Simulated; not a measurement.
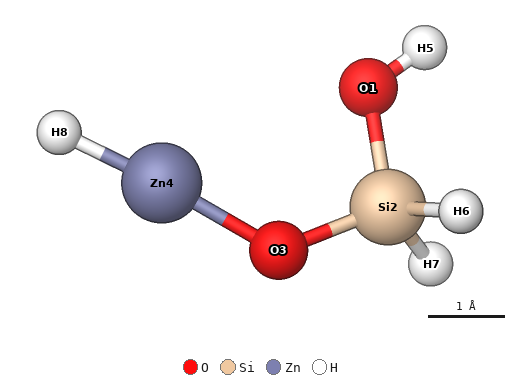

*The input geometry (ball-and-stick view, seen at a tilt; atoms are numbered from 1 in the order of the input). Sticks mark near contacts.*

Bond lengths as drawn: H–O 0.96 Å, H–Si 1.49 Å, H–Zn 1.51 Å, O–Si 1.61 to 1.66 Å and O–Zn 1.78 Å.

**Single-point calculation, with input and output: ZnSiH4O2**

System: ZnSiH4O2.
Method: RKS rPW86-PBE/aug-cc-pVDZ.

The geometry comes from this level: PBE0-D4/def2-TZVP. Figures and captions count atoms from 1; the log counts them from 0 in places.

**The program's output**
```
Functional definition: rPW86-PBE
  name "rPW86-PBE"
  cite "Murray, Lee & Langreth, J. Chem. Theory Comput. 5, 2754 (2009) doi:10.1021/ct900365q"
  cite "Perdew, Burke & Ernzerhof, Phys. Rev. Lett. 77, 3865 (1996) doi:10.1103/PhysRevLett.77.3865"
  parent pbe
  exchange = rpw86_x
  correlation = pbe_c
1530 factors; their error is unknown
mean field evaluation 1: about -60479.7962 eV, gradient 1.1e2 eV
mean field evaluation 2: about -60296.1796 eV, gradient 2.9e2 eV
mean field evaluation 4: about -60494.4658 eV, gradient 4.7e1 eV
mean field evaluation 8: about -60497.8163 eV, gradient 6.6e-1 eV
mean field evaluation 16: about -60497.7711 eV, gradient 1.4e-3 eV
mean field -60497.77105152 eV, -2223.2520792814 hartree, gradient 3.5e-5 eV, S^2 0.000000; 0 other end points of the search recorded, 0 dependent functions left out
the calculation of the forces begins
reference -60497.77122431 eV, -2223.2520856313 hartree; 32, 32 occupied and 136, 136 virtual orbitals, 1530 factors
Total energy: -60497.77122431 eV, -2223.2520856313 hartree
Atom 0 at    -0.927500     0.767131    -0.641636 Å, force    -1.429118    -0.523230    -0.561364 eV/Å
Atom 1 at     0.568257     0.802993     0.074194 Å, force     1.088193     1.902644     0.050491 eV/Å
Atom 2 at     0.840677    -0.699512     0.582737 Å, force     0.615937    -1.782889     0.745305 eV/Å
Atom 3 at    -0.248924    -2.102002     0.406062 Å, force    -0.253861    -0.360860    -0.032623 eV/Å
Atom 4 at    -1.282729     1.574021    -1.016036 Å, force    -0.264775     0.505075    -0.254913 eV/Å
Atom 5 at     0.558973     1.769378     1.207589 Å, force     0.002947     0.190951     0.262440 eV/Å
Atom 6 at     1.589708     1.236327    -0.919503 Å, force     0.233630     0.071666    -0.213601 eV/Å
Atom 7 at    -1.098481    -3.348335     0.306592 Å, force     0.007046    -0.003357     0.004264 eV/Å
Dipole moment:    -0.181515     0.033950    -0.096501 e Å
```

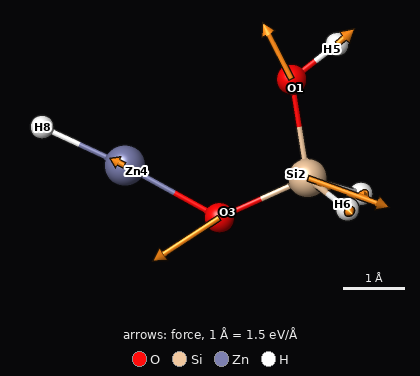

*Forces on the atoms as orange arrows (ball-and-stick view, seen on its broad side; atoms are numbered from 1 in the order of the input); the smallest are left out.*

The largest act on Si2 (2.19 eV/Å); O3 (2.03 eV/Å); O1 (1.62 eV/Å). The geometry is not a stationary point of this energy.

This output came from the following input.

**Input file**
```yaml
crystal:
  periodic: [false, false, false]
  atoms:
    - {symbol: O, position_ang: [-0.927500, 0.767131, -0.641636]}
    - {symbol: Si, position_ang: [0.568257, 0.802993, 0.074194]}
    - {symbol: O, position_ang: [0.840677, -0.699512, 0.582737]}
    - {symbol: Zn, position_ang: [-0.248924, -2.102002, 0.406062]}
    - {symbol: H, position_ang: [-1.282729, 1.574021, -1.016036]}
    - {symbol: H, position_ang: [0.558973, 1.769378, 1.207589]}
    - {symbol: H, position_ang: [1.589708, 1.236327, -0.919503]}
    - {symbol: H, position_ang: [-1.098481, -3.348335, 0.306592]}
basis:
  gaussian: {orbitals: aug-cc-pVDZ}
hamiltonian: {xc: {name: rPW86-PBE}}
output: {forces: true}
```

Run as:
```bash
dft run in.yaml --threads 4 --pin off --events-out ev --progress --plain --max-ram 10444MiB
```

**Summary**

- outcome: converged
- total energy: −60497.7712 eV
- SCF solution under orbital rotations: stable
- largest force (length of the vector): 2.192 eV/Å
- dipole moment: 1.00 D
- hardware: 4 threads of Intel Xeon, 15 GiB of memory available, shared host
- wall time: 3.1 s (CPU time 12 s)
- peak memory: 0.44 GiB
